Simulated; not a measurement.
# Geometry relaxation, with input and output: SnPt$_{3}$ (part 1 of 2)

- system: SnPt$_{3}$ (P4/mmm, 4 atoms in the cell)
- method: DFT r2SCAN, scalar-relativistic, plane waves, PAW, no spin polarisation

The structure derives from an entry of the Crystallography Open Database. It belongs to a series of runs on one base structure; here: uniaxial strain along a, b, c and atoms relaxed: -2.0 %. Figures and captions count atoms from 1; the log counts them from 0 in places.

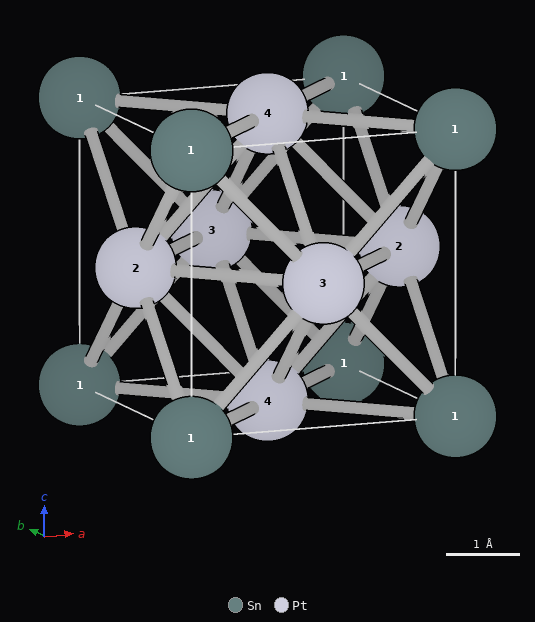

The starting structure (ball-and-stick view of the cell of the calculation, seen slightly off an axis; atoms are numbered from 1 in the order of the input). An atom can appear more than once, as a periodic image.

Input:
```yaml
crystal:
  lattice:
    - [3.9446335589, 0.0, 0.0]
    - [0.0, 4.045261966, 0.0]
    - [0.0, 0.0, 4.045261966]
  atoms:
    - { symbol: Sn, position: [0.0, 0.0, 0.0] }
    - { symbol: Pt, position: [0.0, 0.5, 0.5] }
    - { symbol: Pt, position: [0.5, 0.0, 0.5] }
    - { symbol: Pt, position: [0.5, 0.5, 0.0] }
basis:
  ecutwfc: 500
kpoints:
  mp_grid: { grid: [14, 14, 14] }
hamiltonian:
  xc: r2scan
scf:
  occupations: { method: gaussian, width: 0.1 }
output:
  forces: true
  stress: true
  eigenvalues: true
relax:
  adjacent_minimum: "off"
  f_tol: 0.008
  max_steps: 40
  cell: { stress_tol: 0.015, fix: [a, angles] }
```

Launched with:
```bash
dft run input.yaml --threads 1 --pin off --max-ram 2560MiB --backend cpu --events-out ev --progress --plain --runs-dir out
```

Output:
```
Engine: dft, aarch64-unknown-linux-gnu
Pseudopotentials: kind: paw
Pseudopotential: Sn, paw, valence charge 14, recommended cutoff 500 eV (meta_gga), Sn.paw
Pseudopotential: Pt, paw, valence charge 18, recommended cutoff 500 eV (meta_gga), Pt.paw
Functional definition: r2SCAN
  parameter k0 = 0.174
  parameter k1 = 0.065
  parameter a1 = 4.9479
  exchange = r2scan_x(k0 = k0, k1 = k1, a1 = a1)
  correlation = r2scan_c
Crystal: 4 atoms, lattice volume = 64.551 Å³
Basis set: ecut = 500 eV, 1663 PW (Γ), exchange–correlation on 120×120×120 points (64 copies of the dense FFT grid, shifted against one another)
Bands: 41, of which v1, the nominal top of the filled ones, is band 34 counted from 1 (33 counted from 0)
Symmetry: 16 space group operations
Space group: P4/mmm (ITA 123), of the structure as read, at distance tolerance 4.0e-5 Å
k-points: 288 of 2744
Non-local potential: Sn, projectors of the file, l = 0: 2, l = 1: 2, l = 2: 2, l = 3: 2
Non-local potential: Pt, projectors of the file, l = 0: 3, l = 1: 2, l = 2: 2, l = 3: 1
PAW form: soft (Blöchl's): semilocal exchange-correlation on the pseudo side does not see the compensation charge
PAW frozen core: Sn, regenerated for the run's functional (the file was generated under x = pbe(κ = 0.804, μ = 0.2195149727645171), c = pbe(β = 0.06672455060314922))
PAW frozen core: Pt, regenerated for the run's functional (the file was generated under x = pbe(κ = 0.804, μ = 0.2195149727645171), c = pbe(β = 0.06672455060314922))
PAW one-centre angular grid: Sn, 590 points (default); XC on 249 of its mesh's 2787 points in the sphere
PAW one-centre angular grid: Pt, 590 points (default); XC on 160 Gauss nodes
Initial density: superposition of atomic densities (neutral atoms: chi_scale 0, normalization atom), corrected by the library's trained network
Initial wavefunctions: pseudopotential atomic-orbital guess
Functional: x = r2scan, c = r2scan; τ floored in thin density (d = 2e-4 eV/Å³)
SCF iter   1: F=—  HF=-43650.574883 eV  |F-HF|=—  |Δ(HF+E_count)|=         —  Δρ=1.55e-2  dr2=1.96e-1  dr2_τ=3.88e-2  ethr=1.77e-3  ⟨swp⟩=6.2  Hψ=45600  notcnv=0  defer=10
preconditioner: auto → Kerker (q_TF=auto, 2.752 Å⁻¹)  [metal: Δε(μ)=0.026 eV  Ē_g=13.415 eV  σ=0.100 eV  W_gap=0.14  n_scr=26 (ndim 8)  ℏωp=30.7 eV  f_vac=0.000  D(μ)=1.08/eV (n_scr^D=6)]
SCF iter   2: F=—  HF=-43650.567740 eV  |F-HF|=—  |Δ(HF+E_count)|=   7.14e-3  Δρ=6.45e-3  dr2=3.62e-2  dr2_τ=3.61e-3  ethr=2.89e-4  ⟨swp⟩=2.7  Hψ=19686  notcnv=0  defer=574
SCF iter   3: F=—  HF=-43650.564168 eV  |F-HF|=—  |Δ(HF+E_count)|=   3.57e-3  Δρ=2.00e-3  dr2=3.55e-3  dr2_τ=6.86e-5  ethr=5.32e-5  ⟨swp⟩=2.0  Hψ=14880  notcnv=0  defer=574
SCF iter   4: F=—  HF=-43650.564005 eV  |F-HF|=—  |Δ(HF+E_count)|=   1.63e-4  Δρ=5.59e-4  dr2=2.58e-4  dr2_τ=2.66e-5  ethr=5.22e-6  ⟨swp⟩=2.0  Hψ=15444  notcnv=0  defer=574
SCF iter   5: F=—  HF=-43650.564025 eV  |F-HF|=—  |Δ(HF+E_count)|=   2.01e-5  Δρ=2.92e-4  dr2=8.43e-5  dr2_τ=1.40e-5  ethr=3.80e-7  ⟨swp⟩=2.0  Hψ=16242  notcnv=0  defer=574
SCF iter   6: F=—  HF=-43650.564039 eV  |F-HF|=—  |Δ(HF+E_count)|=   1.41e-5  Δρ=8.64e-5  dr2=5.70e-6  dr2_τ=8.82e-7  ethr=1.24e-7  ⟨swp⟩=2.0  Hψ=15989  notcnv=0  defer=574
SCF iter   7: F=—  HF=-43650.564040 eV  |F-HF|=—  |Δ(HF+E_count)|=   7.38e-7  Δρ=2.43e-5  dr2=4.83e-7  dr2_τ=3.25e-8  ethr=8.38e-9  ⟨swp⟩=2.0  Hψ=16095  notcnv=0  defer=574
SCF iter   8: F=-43650.564040 eV  HF=-43650.564040 eV  |F-HF|=3.78e-8  |Δ(HF+E_count)|=   2.21e-7  Δρ=1.08e-5  dr2=8.91e-8  dr2_τ=1.96e-9  ethr=1.47e-10  ⟨swp⟩=9.1  Hψ=48911  notcnv=0
SCF 1 converged in 8 iterations: F = -43650.564040 eV  dr2 = 8.91e-8
  greatest PAW one-centre occupation: 1.000 electrons in one spin orbital (limit 2), on the Pt atom at site 1 (counted from 0), in its partial waves of l = 0
relax step   1: F+E_penalty+E_count = -43650.56403998 eV  Δ(F+E_penalty+E_count) = +0.000e0 eV  max|allowed force component| = 3.668e-28 eV/Å  Δτ_max = 0.0000 Å  P = +2.411 GPa  Ω = 64.551 Å³  fix = [a, alpha, beta, gamma]  reactions: a +4.071 GPa  (8 SCF iters, dr2 threshold 1.00e-7 eV, accepted)
Crystal: 4 atoms, lattice volume = 65.809 Å³
Basis set: ecut = 500 eV, 1679 PW (Γ), exchange–correlation on 120×120×120 points (64 copies of the dense FFT grid, shifted against one another)
Initial density: handed on by an earlier stage of this run
Initial wavefunctions: those handed on with the density
iter 1 solved again at ethr=7.31e-6 eV; its pass at ethr=3.10e-3 eV (dr2=4.97e-3 eV) is discarded
SCF iter   1: F=—  HF=-43650.507665 eV  |F-HF|=—  |Δ(HF+E_count)|=         —  Δρ=2.64e-3  dr2=5.14e-3  dr2_τ=4.79e-2  ethr=7.31e-6  ⟨swp⟩=1.8  Hψ=55845  notcnv=0
preconditioner: auto → Kerker (q_TF=auto, 2.743 Å⁻¹)  [metal: Δε(μ)=0.027 eV  Ē_g=13.222 eV  σ=0.100 eV  W_gap=0.15  n_scr=26 (ndim 8)  ℏωp=30.4 eV  f_vac=0.000  D(μ)=1.02/eV (n_scr^D=6)]
SCF iter   2: F=—  HF=-43650.557822 eV  |F-HF|=—  |Δ(HF+E_count)|=   5.02e-2  Δρ=1.02e-3  dr2=3.25e-4  dr2_τ=3.25e-4  ethr=7.31e-6  ⟨swp⟩=2.0  Hψ=20397  notcnv=0
SCF iter   3: F=—  HF=-43650.557896 eV  |F-HF|=—  |Δ(HF+E_count)|=   7.41e-5  Δρ=6.04e-4  dr2=1.04e-4  dr2_τ=1.37e-5  ethr=4.78e-7  ⟨swp⟩=2.4  Hψ=16707  notcnv=0
SCF iter   4: F=—  HF=-43650.557934 eV  |F-HF|=—  |Δ(HF+E_count)|=   3.82e-5  Δρ=1.40e-4  dr2=1.89e-5  dr2_τ=1.65e-6  ethr=1.52e-7  ⟨swp⟩=2.0  Hψ=19956  notcnv=0
SCF iter   5: F=—  HF=-43650.557933 eV  |F-HF|=—  |Δ(HF+E_count)|=   1.56e-6  Δρ=7.03e-5  dr2=4.93e-6  dr2_τ=4.69e-7  ethr=2.78e-8  ⟨swp⟩=2.2  Hψ=16939  notcnv=0
SCF iter   6: F=—  HF=-43650.557932 eV  |F-HF|=—  |Δ(HF+E_count)|=   6.70e-7  Δρ=2.06e-5  dr2=4.14e-7  dr2_τ=1.91e-8  ethr=7.25e-9  ⟨swp⟩=2.3  Hψ=16166  notcnv=0
SCF iter   7: F=-43650.557932 eV  HF=-43650.557932 eV  |F-HF|=3.62e-9  |Δ(HF+E_count)|=   9.23e-9  Δρ=5.34e-6  dr2=2.16e-8  dr2_τ=1.49e-9  ethr=5.88e-10  ⟨swp⟩=4.2  Hψ=38466  notcnv=0
SCF 2 converged in 7 iterations: F = -43650.557932 eV  dr2 = 2.16e-8
relax step   2: F+E_penalty+E_count = -43650.55793191 eV  Δ(F+E_penalty+E_count) = +6.108e-3 eV  max|allowed force component| = 2.682e-29 eV/Å  Δτ_max = 0.0000 Å  P = -1.842 GPa  Ω = 65.809 Å³  energy of the carried Pulay correction = -4.726e-4 eV  fix = [a, alpha, beta, gamma]  (7 SCF iters, dr2 threshold 4.00e-7 eV, rejected (line search))
Crystal: 4 atoms, lattice volume = 64.988 Å³
iter 1 solved again at ethr=3.27e-6 eV; its pass at ethr=3.10e-3 eV (dr2=2.22e-3 eV) is discarded
SCF iter   1: F=—  HF=-43650.545816 eV  |F-HF|=—  |Δ(HF+E_count)|=         —  Δρ=1.59e-3  dr2=1.80e-3  dr2_τ=2.01e-2  ethr=3.27e-6  ⟨swp⟩=2.0  Hψ=52228  notcnv=0
preconditioner: auto → Kerker (q_TF=auto, 2.749 Å⁻¹)  [metal: Δε(μ)=0.036 eV  Ē_g=13.350 eV  σ=0.100 eV  W_gap=0.20  n_scr=26 (ndim 8)  ℏωp=30.6 eV  f_vac=0.000  D(μ)=1.09/eV (n_scr^D=6)]
SCF iter   2: F=—  HF=-43650.565888 eV  |F-HF|=—  |Δ(HF+E_count)|=   2.01e-2  Δρ=5.93e-4  dr2=9.22e-5  dr2_τ=9.78e-5  ethr=2.64e-6  ⟨swp⟩=2.0  Hψ=20370  notcnv=0
SCF iter   3: F=—  HF=-43650.565924 eV  |F-HF|=—  |Δ(HF+E_count)|=   3.64e-5  Δρ=3.50e-4  dr2=3.37e-5  dr2_τ=4.12e-6  ethr=1.36e-7  ⟨swp⟩=2.3  Hψ=15506  notcnv=0
SCF iter   4: F=—  HF=-43650.565940 eV  |F-HF|=—  |Δ(HF+E_count)|=   1.60e-5  Δρ=6.61e-5  dr2=4.26e-6  dr2_τ=3.27e-7  ethr=4.96e-8  ⟨swp⟩=2.2  Hψ=19174  notcnv=0
SCF iter   5: F=—  HF=-43650.565948 eV  |F-HF|=—  |Δ(HF+E_count)|=   8.32e-6  Δρ=3.11e-5  dr2=9.82e-7  dr2_τ=1.15e-7  ethr=6.26e-9  ⟨swp⟩=2.4  Hψ=18143  notcnv=0
SCF iter   6: F=—  HF=-43650.565948 eV  |F-HF|=—  |Δ(HF+E_count)|=   9.97e-8  Δρ=8.28e-6  dr2=7.06e-8  dr2_τ=3.41e-9  ethr=1.44e-9  ⟨swp⟩=2.1  Hψ=15700  notcnv=0
SCF iter   7: F=—  HF=-43650.565948 eV  |F-HF|=—  |Δ(HF+E_count)|=   1.32e-8  Δρ=3.40e-6  dr2=8.89e-9  dr2_τ=8.78e-10  ethr=1.04e-10  ⟨swp⟩=2.0  Hψ=16697  notcnv=0
SCF iter   8: F=—  HF=-43650.565948 eV  |F-HF|=—  |Δ(HF+E_count)|=   2.46e-9  Δρ=1.21e-6  dr2=1.14e-9  dr2_τ=3.80e-11  ethr=1.31e-11  ⟨swp⟩=2.0  Hψ=16591  notcnv=0
SCF iter   9: F=—  HF=-43650.565948 eV  |F-HF|=—  |Δ(HF+E_count)|=  2.84e-10  Δρ=5.39e-7  dr2=1.90e-10  dr2_τ=1.16e-11  ethr=1.67e-12  ⟨swp⟩=2.0  Hψ=17159  notcnv=0
SCF iter  10: F=—  HF=-43650.565948 eV  |F-HF|=—  |Δ(HF+E_count)|=    0.00e0  Δρ=1.12e-7  dr2=9.08e-12  dr2_τ=4.29e-13  ethr=1.00e-12  ⟨swp⟩=1.1  Hψ=11835  notcnv=0
SCF iter  11: F=-43650.565948 eV  HF=-43650.565948 eV  |F-HF|=2.18e-11  |Δ(HF+E_count)|=  7.28e-12  Δρ=2.35e-8  dr2=2.44e-13  dr2_τ=2.16e-14  ethr=1.00e-12  ⟨swp⟩=5.1  Hψ=47345  notcnv=0
the search or the solves at the SCF's close seem to have found levels that the self-consistency loop had missed (the run counts 1). By its estimate they hold under 1e-12 electrons; where the run keeps them, the occupations were computed again with them
SCF 3 converged in 11 iterations: F = -43650.565948 eV  dr2 = 2.44e-13
relax step   3: F+E_penalty+E_count = -43650.56594824 eV  Δ(F+E_penalty+E_count) = -1.908e-3 eV  max|allowed force component| = 6.784e-29 eV/Å  Δτ_max = 0.0000 Å  P = +0.870 GPa  Ω = 64.988 Å³  energy of the carried Pulay correction = -1.655e-4 eV  fix = [a, alpha, beta, gamma]  reactions: a +2.711 GPa  (11 SCF iters, accepted)
Crystal: 4 atoms, lattice volume = 64.975 Å³
iter 1 solved again at ethr=8.68e-10 eV; its pass at ethr=3.10e-3 eV (dr2=5.90e-7 eV) is discarded
SCF iter   1: F=—  HF=-43650.565950 eV  |F-HF|=—  |Δ(HF+E_count)|=         —  Δρ=2.75e-5  dr2=5.39e-7  dr2_τ=5.73e-6  ethr=8.68e-10  ⟨swp⟩=3.0  Hψ=50948  notcnv=0
preconditioner: auto → Kerker (q_TF=auto, 2.749 Å⁻¹)  [metal: Δε(μ)=0.035 eV  Ē_g=13.346 eV  σ=0.100 eV  W_gap=0.20  n_scr=26 (ndim 8)  ℏωp=30.6 eV  f_vac=0.000  D(μ)=1.09/eV (n_scr^D=6)]
SCF iter   2: F=—  HF=-43650.565956 eV  |F-HF|=—  |Δ(HF+E_count)|=   5.83e-6  Δρ=1.05e-5  dr2=3.06e-8  dr2_τ=3.14e-8  ethr=7.93e-10  ⟨swp⟩=2.0  Hψ=20388  notcnv=0
SCF iter   3: F=—  HF=-43650.565956 eV  |F-HF|=—  |Δ(HF+E_count)|=   9.76e-9  Δρ=6.19e-6  dr2=1.06e-8  dr2_τ=1.33e-9  ethr=9.52e-12  ⟨swp⟩=4.0  Hψ=38269  notcnv=0
SCF iter   4: F=-43650.565956 eV  HF=-43650.565956 eV  |F-HF|=9.68e-10  |Δ(HF+E_count)|=   4.32e-9  Δρ=1.25e-6  dr2=1.53e-9  dr2_τ=1.18e-10  ethr=9.52e-12  ⟨swp⟩=4.0  Hψ=39830  notcnv=0
SCF 4 converged in 4 iterations: F = -43650.565956 eV  dr2 = 1.53e-9
relax step   4: F+E_penalty+E_count = -43650.56595563 eV  Δ(F+E_penalty+E_count) = -7.384e-6 eV  max|allowed force component| = 5.049e-29 eV/Å  Δτ_max = 0.0000 Å  P = +0.917 GPa  Ω = 64.975 Å³  energy of the carried Pulay correction = -1.603e-4 eV  fix = [a, alpha, beta, gamma]  reactions: a +2.752 GPa  (4 SCF iters, dr2 threshold 6.48e-9 eV, accepted)
Initial wavefunctions: pseudopotential atomic-orbital guess (no wavefunctions were taken with the density)
iter 1 solved again at ethr=1.75e-8 eV; its pass at ethr=3.10e-3 eV (dr2=1.19e-5 eV) is discarded
SCF iter   1: F=—  HF=-43650.566078 eV  |F-HF|=—  |Δ(HF+E_count)|=         —  Δρ=9.96e-5  dr2=1.38e-7  dr2_τ=2.87e-7  ethr=1.75e-8  ⟨swp⟩=4.3  Hψ=81620  notcnv=0
SCF iter   2: F=—  HF=-43650.566111 eV  |F-HF|=—  |Δ(HF+E_count)|=   3.29e-5  Δρ=5.06e-5  dr2=3.47e-8  dr2_τ=4.68e-7  ethr=2.03e-10  ⟨swp⟩=2.0  Hψ=16456  notcnv=0
SCF iter   3: F=—  HF=-43650.566123 eV  |F-HF|=—  |Δ(HF+E_count)|=   1.19e-5  Δρ=1.87e-6  dr2=6.55e-10  dr2_τ=8.60e-10  ethr=5.10e-11  ⟨swp⟩=2.0  Hψ=16712  notcnv=0
SCF iter   4: F=—  HF=-43650.566123 eV  |F-HF|=—  |Δ(HF+E_count)|=   1.25e-8  Δρ=4.56e-7  dr2=1.23e-10  dr2_τ=7.39e-12  ethr=1.00e-12  ⟨swp⟩=2.0  Hψ=16392  notcnv=0
SCF iter   5: F=—  HF=-43650.566123 eV  |F-HF|=—  |Δ(HF+E_count)|=  1.53e-10  Δρ=1.53e-7  dr2=2.20e-11  dr2_τ=3.85e-12  ethr=1.00e-12  ⟨swp⟩=2.0  Hψ=14232  notcnv=0
SCF iter   6: F=—  HF=-43650.566123 eV  |F-HF|=—  |Δ(HF+E_count)|=  1.46e-11  Δρ=8.11e-8  dr2=3.70e-12  dr2_τ=5.77e-13  ethr=1.00e-12  ⟨swp⟩=1.0  Hψ=11808  notcnv=0
SCF iter   7: F=-43650.566123 eV  HF=-43650.566123 eV  |F-HF|=1.46e-11  |Δ(HF+E_count)|=    0.00e0  Δρ=1.84e-8  dr2=2.84e-13  dr2_τ=7.20e-14  ethr=1.00e-12  ⟨swp⟩=5.0  Hψ=46443  notcnv=0
SCF 5 converged in 7 iterations: F = -43650.566123 eV  dr2 = 2.84e-13
relax step   5: F+E_penalty+E_count = -43650.56612330 eV  Δ(F+E_penalty+E_count) = -1.677e-4 eV  max|allowed force component| = 5.206e-29 eV/Å  Δτ_max = 0.0000 Å  P = +0.919 GPa  Ω = 64.975 Å³  fix = [a, alpha, beta, gamma]  reactions: a +2.754 GPa  stress off target by 1.95e-3 GPa on what of the cell is left free  SCF on the basis re-selected at this cell (its energy is not comparable with the rows above)  (7 SCF iters)
```

The r2SCAN cell relaxation behind this (4 atoms in its input) took 8.2 min (wall time) on one thread of Arm Neoverse V1, with a peak memory of 0.99 GiB. The host was shared, so the time is rough. The program was a development build.
